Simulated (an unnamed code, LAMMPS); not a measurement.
**Amorphous poly(vinylidene fluoride) (as short chains C12F10H16) at 300 K (114 atoms): cost and accuracy of settings**

One fixed geometry of amorphous poly(vinylidene fluoride) (as short chains C12F10H16) at 300 K (114 atoms) is solved on a ladder of settings. A setting counts as converged where the r.m.s. difference of forces stays under 1 % of the r.m.s. force.

Method: Kohn-Sham DFT, PBE+D3(BJ), PAW (set soft_2), plane waves, in the unnamed code.

### Step 1. Starting point

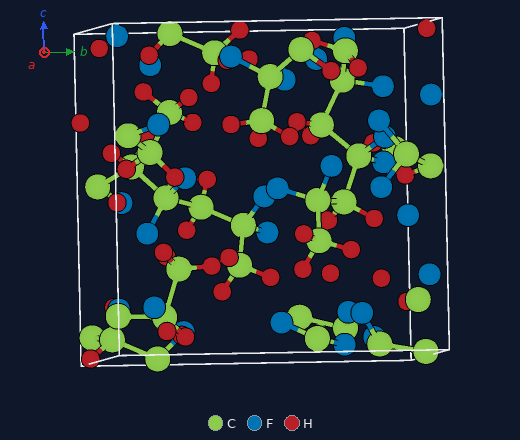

The starting structure, seen slightly off an axis (carbon green, fluorine blue, hydrogen red). Bonds to atoms that aren't drawn are left out.

The cell holds 114 atoms: 36 C, 30 F and 48 H. Cell: a = 10.302 Å, b = 10.302 Å, c = 10.302 Å, α = 90.0°, β = 90.0°, γ = 90.0°. 3 poly(vinylidene fluoride) chains of 5 units with methyl end groups placed at random, at 1.6 g/cm³; overlaps pushed apart, then 20 ps at 800 K with MMFF94 bonds, angles, torsions, charges and radii (Halgren, J. Comput. Chem. 17, 490 (1996)) in harmonic and 12-6 forms. Snapshot after 30 ps at 300 K and fixed volume.

Before any run, some limits are plain. The network of contacts between molecules at the start is that of the classical potential that made the cell, and needn't be the one that DFT or experiment would give. The density was typed from a rule of thumb and may lie off the real one at this temperature. The Brillouin zone is sampled at Γ only, in a cell whose shortest periodic width is 10 Å.

### Step 2. The classical run that made the cell

A classical potential supplies the starting structure, since it reaches far longer times than DFT.

This step: classical MD, MMFF94 bonds, angles, torsions, charges and radii (Halgren, J. Comput. Chem. 17, 490 (1996)) in harmonic and 12-6 forms; charges of ions scaled by 0.8 (LAMMPS 22 Jul 2025 - Update 4).

Contents of in.lmp:

```
# amorphous poly(vinylidene fluoride)
units real
atom_style full
boundary p p p
bond_style harmonic
angle_style harmonic
dihedral_style opls
improper_style harmonic
special_bonds lj 0 0 0.5 coul 0 0 0.75
read_data data.lmp
neigh_modify delay 0 every 1 check yes one 4000
comm_modify cutoff 12.0
timestep 0.5
thermo_style custom step time temp pe press density
thermo_modify norm yes
# push overlapping molecules apart
pair_style soft 2.6
pair_coeff * * 0.0
variable a equal ramp(1,60)
fix ad all adapt 1 pair soft a * * v_a
velocity all create 800 276114 mom yes dist gaussian
fix lim all nve/limit 0.03
fix lan all langevin 800 800 50 276115 zero yes
thermo 1000
run 3000 post no
unfix ad
pair_style lj/cut/coul/long 9.0
pair_modify mix arithmetic tail yes
pair_coeff 1 1 0.0678 3.3680   # C
pair_coeff 2 2 0.0801 2.5590   # F
pair_coeff 3 3 0.0216 2.5400   # H
kspace_style pppm 1.0e-4
thermo 100
minimize 1e-5 1e-3 300 3000
# [... 15 lines left out ...]
compute msd all msd com yes
thermo 7500
fix md all nvt temp 300 300 100
run 30000 post no
print "== T300: mean square displacement over the hold $(c_msd[4]:%.2f) A^2"
unfix md
uncompute msd
write_dump all custom T300.dump id type xs ys zs modify sort id
```

The run is started by

```
> lmp -in in.lmp -log none -nocite
```

Numbers of over 12 decimals in the logs are rounded to 6 here.

What it wrote:

```text
LAMMPS (22 Jul 2025 - Update 4)
Reading data file ...
  orthogonal box = (0 0 0) to (10.30155 10.30155 10.30155)
  114 atoms
  orthogonal box = (0 0 0) to (10.30155 10.30155 10.30155)
  111 bonds
  216 angles
  297 dihedrals
   Step          Time           Temp          PotEng         Press         Density
         0   0              800            1.1630983      6076.5218      1.5960015
      1000   500            786.02075      3.737239       36070.359      1.5960015
      2000   1000           662.95407      4.1408417      56912.579      1.5960015
      3000   1500           605.02723      4.0640489      61695.276      1.5960015
WARNING: Bond/angle/dihedral extent > half of periodic box length
3000 steps with 114 atoms
PPPM initialization ...
  G vector (1/distance) = 0.29442115
  grid = 6 6 6
  estimated relative force accuracy = 2.4800658e-05
[... 21 lines left out ...]
      2000   1000           636.25598     -0.50267259     35051.128      1.5960015
[... 5 lines left out ...]
WARNING: Bond/angle/dihedral extent > half of periodic box length
20000 steps with 114 atoms
WARNING: Bond/angle/dihedral extent > half of periodic box length
   Step          Time           Temp          PotEng         Press         Density
[... 4 lines left out ...]
20000 steps with 114 atoms
   Step          Time           Temp          PotEng         Press         Density
[... 2 lines left out ...]
     52500   51500          317.79396     -1.9966554     -12007.55       1.5960015
     60000   59000          330.31122     -2.1551563     -1856.3216      1.5960015
     67500   66500          364.90033     -2.0322248      10018.215      1.5960015
     72000   71000          329.96373     -2.1371269      2789.4322      1.5960015
WARNING: Bond/angle/dihedral extent > half of periodic box length
30000 steps with 114 atoms
== T300: mean square displacement over the hold 1.13 A^2
```

The input also reads data.lmp (atoms, bonds and types; not printed here).

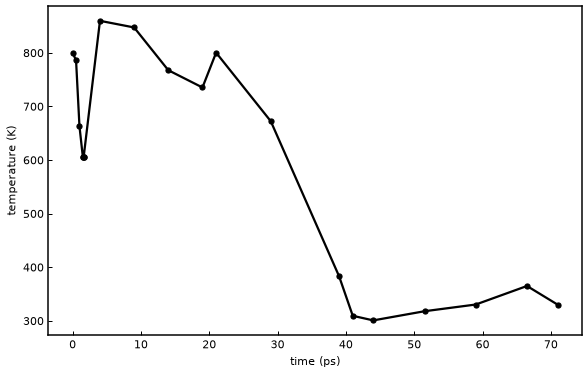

Temperature against time.

### Step 3. Plane-wave single point

This run is the reference for what follows, at a cutoff of 420 eV.

Contents of input.yaml:

```yaml
crystal:
  lattice:
    - [10.30155, 0.0, 0.0]
    - [0.0, 10.30155, 0.0]
    - [0.0, 0.0, 10.30155]
  atoms:
    - { symbol: C, position: [0.61375, 0.23066, 0.26887] }
    - { symbol: C, position: [0.60712, 0.18548, 0.12444] }
    - { symbol: C, position: [0.54459, 0.05208, 0.13216] }
    - { symbol: F, position: [0.41392, 0.07008, 0.15628] }
    - { symbol: F, position: [0.5998, 0.99159, 0.23986] }
    - { symbol: C, position: [0.56118, 0.98013, 0.00907] }
    - { symbol: C, position: [0.51817, 0.84552, 0.03529] }
    - { symbol: F, position: [0.3879, 0.84459, 0.06052] }
    - { symbol: F, position: [0.58486, 0.78673, 0.12787] }
    - { symbol: C, position: [0.53631, 0.75871, 0.91942] }
    - { symbol: C, position: [0.41867, 0.76097, 0.83448] }
    - { symbol: F, position: [0.38456, 0.88778, 0.81526] }
    - { symbol: F, position: [0.32163, 0.69458, 0.90248] }
    - { symbol: C, position: [0.43038, 0.69337, 0.70068] }
    - { symbol: C, position: [0.48302, 0.79851, 0.60389] }
    - { symbol: F, position: [0.38416, 0.88428, 0.58612] }
    - { symbol: F, position: [0.58354, 0.86713, 0.65689] }
    - { symbol: C, position: [0.51806, 0.74638, 0.4649] }
    - { symbol: C, position: [0.62979, 0.65465, 0.46802] }
    - { symbol: F, position: [0.5789, 0.53926, 0.50752] }
    - { symbol: F, position: [0.71095, 0.68872, 0.5683] }
    - { symbol: C, position: [0.70916, 0.64616, 0.34358] }
    - { symbol: H, position: [0.63628, 0.32812, 0.27544] }
    - { symbol: H, position: [0.69485, 0.17588, 0.31746] }
    - { symbol: H, position: [0.52129, 0.20531, 0.30937] }
    - { symbol: H, position: [0.54513, 0.25439, 0.06634] }
    - { symbol: H, position: [0.70083, 0.18042, 0.07906] }
    - { symbol: H, position: [0.66375, 0.99163, 0.9785] }
    - { symbol: H, position: [0.49494, 0.0178, 0.94096] }
    - { symbol: H, position: [0.54478, 0.65711, 0.9518] }
    - { symbol: H, position: [0.62587, 0.78563, 0.86454] }
    - { symbol: H, position: [0.33265, 0.67184, 0.6716] }
    - { symbol: H, position: [0.48826, 0.61276, 0.70955] }
    - { symbol: H, position: [0.55928, 0.83225, 0.41214] }
    - { symbol: H, position: [0.4328, 0.70835, 0.41303] }
    - { symbol: H, position: [0.73252, 0.74051, 0.31455] }
    - { symbol: H, position: [0.80177, 0.58924, 0.36239] }
    - { symbol: H, position: [0.66487, 0.60063, 0.26002] }
    - { symbol: C, position: [0.61909, 0.21205, 0.74081] }
    - { symbol: C, position: [0.6707, 0.1443, 0.61959] }
    - { symbol: C, position: [0.78832, 0.06581, 0.66784] }
    - { symbol: F, position: [0.88366, 0.14684, 0.69684] }
    - { symbol: F, position: [0.75806, 0.98903, 0.77611] }
    - { symbol: C, position: [0.82395, 0.97563, 0.55958] }
    - { symbol: C, position: [0.93712, 0.89013, 0.59283] }
    - { symbol: F, position: [0.96194, 0.80873, 0.49406] }
    - { symbol: F, position: [0.90857, 0.81238, 0.69649] }
    - { symbol: C, position: [0.05991, 0.95708, 0.63634] }
    - { symbol: C, position: [0.11423, 0.04851, 0.53573] }
    - { symbol: F, position: [0.16993, 0.98058, 0.43206] }
    - { symbol: F, position: [0.01901, 0.13062, 0.48859] }
    - { symbol: C, position: [0.21538, 0.14033, 0.59085] }
    - { symbol: C, position: [0.26809, 0.23682, 0.49432] }
    - { symbol: F, position: [0.38045, 0.28277, 0.54896] }
    - { symbol: F, position: [0.30061, 0.17402, 0.38668] }
    - { symbol: C, position: [0.17793, 0.35282, 0.46711] }
    - { symbol: C, position: [0.24394, 0.47214, 0.40829] }
    - { symbol: F, position: [0.32311, 0.52823, 0.49161] }
    - { symbol: F, position: [0.14569, 0.55622, 0.38827] }
    - { symbol: C, position: [0.31708, 0.44964, 0.28608] }
    - { symbol: H, position: [0.58235, 0.13846, 0.80513] }
    - { symbol: H, position: [0.69677, 0.26236, 0.78252] }
    - { symbol: H, position: [0.55051, 0.28974, 0.71148] }
    - { symbol: H, position: [0.69978, 0.21448, 0.54326] }
    - { symbol: H, position: [0.59969, 0.07996, 0.57263] }
    - { symbol: H, position: [0.74595, 0.9079, 0.53573] }
    - { symbol: H, position: [0.83851, 0.02156, 0.4655] }
    - { symbol: H, position: [0.13668, 0.88373, 0.65277] }
    - { symbol: H, position: [0.0391, 0.00885, 0.73144] }
    - { symbol: H, position: [0.18499, 0.1893, 0.67898] }
    - { symbol: H, position: [0.29336, 0.07138, 0.63081] }
    - { symbol: H, position: [0.1293, 0.37916, 0.55193] }
    - { symbol: H, position: [0.10298, 0.31668, 0.40092] }
    - { symbol: H, position: [0.26579, 0.40127, 0.20873] }
    - { symbol: H, position: [0.34732, 0.53937, 0.24704] }
    - { symbol: H, position: [0.41077, 0.40757, 0.30732] }
    - { symbol: C, position: [0.29267, 0.3908, 0.92793] }
    - { symbol: C, position: [0.28789, 0.25696, 0.98819] }
    [... 30 atom lines left out ...]
    - { symbol: H, position: [0.9799, 0.64729, 0.23707] }
    - { symbol: H, position: [0.05068, 0.52272, 0.91445] }
    - { symbol: H, position: [0.97727, 0.66259, 0.84686] }
    - { symbol: H, position: [0.80304, 0.45786, 0.65234] }
    - { symbol: H, position: [0.95338, 0.53573, 0.65141] }
    - { symbol: H, position: [0.94102, 0.35998, 0.6915] }
kpoints:
  mp_grid: { grid: [1, 1, 1] }
hamiltonian:
  xc: pbe
  dispersion: d3bj
scf:
  occupations: { method: fixed }
output:
  forces: true
  stress: true
  populations: intrinsic
  dos:
    method: { smearing: { sigma: 0.08 } }
    de: 0.1
    projected: { site_lists: { C: [C], F: [F], H: [H] } }
  eigenvalues: true
  write_density: true
  write_potential: true
  volumetric_format: npy
  elf: true
```

The run is started by

```
> dft run input.yaml --threads 8 --pin off --max-ram 15872MiB --backend cpu --events-out ev --progress --plain --runs-dir out
```

What it wrote:

```text
Engine: dft, x86_64-unknown-linux-gnu
Pseudopotentials: kind: paw
Pseudopotential: C, paw, valence charge 4, recommended cutoff 420 eV (normal), C.paw
Pseudopotential: F, paw, valence charge 7, recommended cutoff 420 eV (normal), F.paw
Pseudopotential: H, paw, valence charge 1, recommended cutoff 420 eV (normal), H.paw
[... 5 lines on functional and potentials left out ...]
Crystal: 114 atoms, lattice volume = 1093.220 Å³
Basis set: ecut = 420 eV, 21367 PW (Γ), exchange–correlation on 144×144×144 points (8 copies of the dense FFT grid, shifted against one another)
Bands: 315, of which v1, the nominal top of the filled ones, is band 201 counted from 1 (200 counted from 0)
Symmetry: 1 space group operations
Space group: P1 (ITA 1), of the structure as read, at distance tolerance 1.0e-4 Å
k-points: 1
[... 7 lines on functional and potentials left out ...]
Initial density: superposition of atomic densities (neutral atoms: chi_scale 0, normalization atom), corrected by the library's trained network
Initial wavefunctions: pseudopotential atomic-orbital guess
Functional: x = pbe(κ = 0.804, μ = 0.219515), c = pbe(β = 0.066725)
SCF iter   1: F=—  HF=-34043.693703 eV  |F-HF|=—  |Δ(HF+E_count)|=         —  Δρ=5.16e-3  dr2=2.95e-1  ethr=1.77e-3  ⟨swp⟩=5.0  Hψ=1071  notcnv=0  defer=112
preconditioner: auto → Resta (q_TF=auto, 2.309 Å⁻¹)  ε∞=2.5  [insulator: Δε(μ)=6.076 eV  Ē_g=18.582 eV  n_scr=250 (ndim 8)  ℏωp=22.5 eV  f_vac=0.250  ε∞_Penn≈2.5]
SCF iter   2: F=—  HF=-34043.647207 eV  |F-HF|=—  |Δ(HF+E_count)|=   4.65e-2  Δρ=2.40e-3  dr2=5.28e-2  ethr=7.33e-5  ⟨swp⟩=3.0  Hψ=566  notcnv=0  defer=112
SCF iter   3: F=—  HF=-34043.644945 eV  |F-HF|=—  |Δ(HF+E_count)|=   2.26e-3  Δρ=9.93e-4  dr2=1.24e-2  ethr=1.31e-5  ⟨swp⟩=3.0  Hψ=359  notcnv=0  defer=112
SCF iter   4: F=—  HF=-34043.644404 eV  |F-HF|=—  |Δ(HF+E_count)|=   5.41e-4  Δρ=2.97e-4  dr2=1.10e-3  ethr=3.08e-6  ⟨swp⟩=3.0  Hψ=366  notcnv=0  defer=112
SCF iter   5: F=—  HF=-34043.644468 eV  |F-HF|=—  |Δ(HF+E_count)|=   6.44e-5  Δρ=1.12e-4  dr2=1.43e-4  ethr=2.73e-7  ⟨swp⟩=2.0  Hψ=382  notcnv=0  defer=112
SCF iter   6: F=—  HF=-34043.644484 eV  |F-HF|=—  |Δ(HF+E_count)|=   1.55e-5  Δρ=4.58e-5  dr2=1.76e-5  ethr=3.57e-8  ⟨swp⟩=2.0  Hψ=390  notcnv=0  defer=112
SCF iter   7: F=—  HF=-34043.646139 eV  |F-HF|=—  |Δ(HF+E_count)|=   1.66e-3  Δρ=1.95e-5  dr2=2.89e-6  ethr=4.39e-9  ⟨swp⟩=2.0  Hψ=515  notcnv=0  defer=110
SCF iter   8: F=—  HF=-34043.646139 eV  |F-HF|=—  |Δ(HF+E_count)|=   2.11e-7  Δρ=5.32e-6  dr2=2.98e-7  ethr=7.18e-10  ⟨swp⟩=2.0  Hψ=411  notcnv=0  defer=112
SCF iter   9: F=-34043.646139 eV  HF=-34043.646139 eV  |F-HF|=1.04e-8  |Δ(HF+E_count)|=   4.48e-9  Δρ=1.79e-6  dr2=3.34e-8  ethr=2.49e-11  ⟨swp⟩=19.0  Hψ=2887  notcnv=0
SCF 1 converged in 9 iterations: F = -34043.646139 eV  dr2 = 3.34e-8
  greatest PAW one-centre occupation: 0.935 electrons in one spin orbital (limit 2), on the F atom at site 88 (counted from 0), in its partial waves of l = 0
WARN: The input density's exchange-correlation potential varies sharply where the density is thin. Do not read a vacuum level from v_tot or v_xc, or from such a field of the output density. On a cell that repeats whose density bears no net charge and no dipole along the vacuum's axis use v_es (v_loc + v_h of the components); [...]
SCF converged after 9 iterations
Free energy (F): -34043.646139 eV
Harris-Foulkes:  -34043.646139 eV  (|F-HF|=1.04e-8)
Internal energy: -34043.646139 eV  (E = F + TS)
E sigma→0 (E₀):  -34043.646139 eV
Fermi energy:    -0.478188 eV
--- Per-component energies (eV) ---
  E_band       = -3432.088273
  E_kinetic    = 10174.676611
  E_local      = -39947.726843  (includes V_loc(G=0)·N_el)
  E_nonlocal   = 3259.269835
  E_hartree    = 15555.742443
  E_xc         = -4554.750115
  E_vxc        = -5767.342018  (∫ρ·V_xc dr)
  E_paw        = -9620.932085  (= ΣΔE_a)
  E_vpaw       = -2262.443481  (= ΣTr[D̂ρ^β])
  E_aug_tail   = -0.004524  (compensation charges beyond the density's cutoff)
  E_ewald      = -8904.060171
  E_disp       = -5.861290  (pairwise vdW)
  E_smearing   = -0.000000  (= −TS)
  E_closure    = 0.000000  (closes the sum)
  Σ components = -34043.646139   (vs F -34043.646139, Δ=0.00e0)
--- Forces (eV/Å), atoms counted from 1 ---
  atom   1  C      1.24740849    -2.17481648    -1.14063445
  atom   2  C     -1.00293953     1.02973985     1.25365546
  atom   3  C      0.62605968     2.41502119    -0.20303988
  atom   4  F      0.06071132    -0.35848723     0.69515178
  atom   5  F     -0.43968395    -0.42398399    -0.29802841
  atom   6  C      1.17099422    -0.51957858     1.77421408
  atom   7  C     -0.08998746    -1.22279657    -3.12049053
  atom   8  F      0.13825639     0.37686865     1.51736573
  atom   9  F      0.55182134    -0.63679160     2.25845114
  atom  10  C      0.73191708    -0.81581798    -1.15796798
  atom  11  C      0.40568110    -1.31673667    -0.57059280
  atom  12  F     -1.16338336     0.44162169     0.40491404
  atom  13  F     -0.28501259     0.23176805    -0.74796503
  atom  14  C     -0.55847506     3.94189584     0.51985960
[...]
atom 113  H      0.02990135    -0.43383586     0.41698920
  atom 114  H      0.11586407     0.55781701     0.23173770
  max |Σ_I F_I| component: 1.57e-4 eV/Å
--- Stress (GPa, compression-positive) ---
        5.841153      -0.064644       0.226036
       -0.064644       6.779232       1.409860
        0.226037       1.409860       5.290895
  P = ⅓ Tr σ = 5.9704 GPa (59.704 kbar)
--- Band table (eV) ---
  k-point 0: bands = ["-25.8725", "-25.8499", "-25.7093", "-25.6297", [... 299 levels ...], "12.6273", "12.6805", "12.6946", "12.7695", "12.8359", "12.9153", "12.9256", "12.9496", "13.0607", "13.0661", "13.1663", "13.2628"]
--- intrinsic populations: 114 sites ---
  site symbol       q [e]
     0      C      4.5355
     1      C      4.3464
     2      C      3.4316
[...]
113      H      0.8091
  spilling = -0.000000 (of n_electrons = 402.000000)
```

Run time: 6 s. Hardware: 8 threads of Intel Xeon Platinum 8488C (Sapphire Rapids), shared host; peak memory 1.4 GiB.

The program notes that the exchange-correlation potential is rough where the density is thin.

Read from the output:

```yaml
free_energy: -34043.6461 eV
free_energy_per_atom: -298.6285 eV/atom
scf_cycles: 9
pressure: 5.97 GPa
r_m_s_force_component: 1.023 eV/Å
longest_force: 4.015 eV/Å
fermi_energy: -0.4782 eV
spacing_of_highest_filled_and_lowest_empty_level: 6.067 eV
```

The r.m.s. force component of 1.0 eV/Å and the pressure of 6.0 GPa set the scale for the differences below.

### Step 4. Cutoff 250 eV

A lower cutoff means fewer plane waves; the question is what that does to the forces. It goes from 420 to 250 eV.

Edit input.yaml of step 3 so:

```diff
@@ -23,5 +23,3 @@
   eigenvalues: true
-  write_density: true
-  write_potential: true
-  volumetric_format: npy
-  elf: true
+basis:
+  ecutwfc: "250 eV"
```

What it wrote:

```text
Warning: basis.ecutwfc = 250 eV is below the records' recommended 420 eV, and the density's cutoff is lower with it unless basis.ecutrho_ratio is high enough to keep the records' density cutoff: compare with a run at a higher cutoff
[...]
Crystal: 114 atoms, lattice volume = 1093.220 Å³
Basis set: ecut = 250 eV, 9795 PW (Γ), exchange–correlation on 108×108×108 points (8 copies of the dense FFT grid, shifted against one another)
Bands: 315, of which v1, the nominal top of the filled ones, is band 201 counted from 1 (200 counted from 0)
Symmetry: 1 space group operations
[...]
k-points: 1
[...]
SCF iter   1: F=—  HF=-33935.226575 eV  |F-HF|=—  |Δ(HF+E_count)|=         —  Δρ=6.07e-2  dr2=1.04e1  ethr=1.77e-3  ⟨swp⟩=4.0  Hψ=1057  notcnv=0  defer=112
[...]
SCF iter  10: F=-33931.679287 eV  HF=-33931.679287 eV  |F-HF|=1.40e-8  |Δ(HF+E_count)|=   1.95e-8  Δρ=1.83e-6  dr2=2.87e-8  ethr=2.49e-11  ⟨swp⟩=15.0  Hψ=1915  notcnv=0
SCF 1 converged in 10 iterations: F = -33931.679287 eV  dr2 = 2.87e-8
[...]
SCF converged after 10 iterations
Free energy (F): -33931.679287 eV
[...]
Internal energy: -33931.679287 eV  (E = F + TS)
E sigma→0 (E₀):  -33931.679287 eV
Fermi energy:    -0.446436 eV
[...]
--- Forces (eV/Å), atoms counted from 1 ---
  atom   1  C      1.19163346    -1.91390655    -0.87807731
  atom   2  C     -0.80324582     1.27041483     1.09274399
  atom   3  C      0.89440817     2.62818415    -0.65404973
  atom   4  F     -0.68322286    -0.27185177     1.00653469
  atom   5  F     -0.22552748    -0.69205814     0.49838125
  atom   6  C      1.20562662    -0.33765265     1.18557393
  atom   7  C      0.20752504    -1.10195803    -3.31864011
  atom   8  F     -0.39821440     0.24317299     1.79756212
  atom   9  F      0.66312720    -1.02930679     2.59694651
  atom  10  C      1.01951903    -1.02360881    -1.07665688
  atom  11  C      0.90550327    -1.58917237    -0.97730150
  atom  12  F     -1.42738515     1.22699238     0.44589041
  atom  13  F     -0.99945176    -0.10633484    -0.29798219
  atom  14  C     -0.61256838     3.48500294     0.35376604
[...]
atom 113  H      0.13751892    -0.27975753     0.31818844
  atom 114  H      0.19386603     0.39484898     0.19711395
  max |Σ_I F_I| component: 2.72e-4 eV/Å
--- Stress (GPa, compression-positive) ---
        8.545819      -0.217315       0.115465
       -0.217316       9.565775       1.362562
        0.115466       1.362562       8.144883
  P = ⅓ Tr σ = 8.7522 GPa (87.522 kbar)
--- Band table (eV) ---
[...]
--- intrinsic populations: 114 sites ---
  site symbol       q [e]
     0      C      4.5366
     1      C      4.3459
     2      C      3.4024
[...]
113      H      0.8070
  spilling = 0.000000 (of n_electrons = 402.000000)
```

Elapsed: 3.7 s, on 8 threads; peak memory 0.85 GiB.

The program notes that the cutoff lies under the one recommended for these potentials.

Forces differ from the reference by 270 meV/Å r.m.s., 26 % of their size, far over a tolerance of 1 %; the energy by +982 meV/atom, the pressure by +2.8 GPa and the gap by -0.075 eV. The setting is coarser than the default on purpose.

(Continued in part 2 of 3.)

[Logs are printed without paths, hosts, clocks, repeated set-up lines and the standing remarks that a program may print on its own settings, such as how far it seeks lower states.]

[Hosts, paths, dates, database ids (printed as entryN), source tags and the programs' standing remarks are cut or masked in the printed files.]

[The MMFF94 radii named for the starting cell were scaled by 0.96; in molecules described by MMFF94, hydrogen bound to N, O or S took a small fixed 12-6 site in their place.]
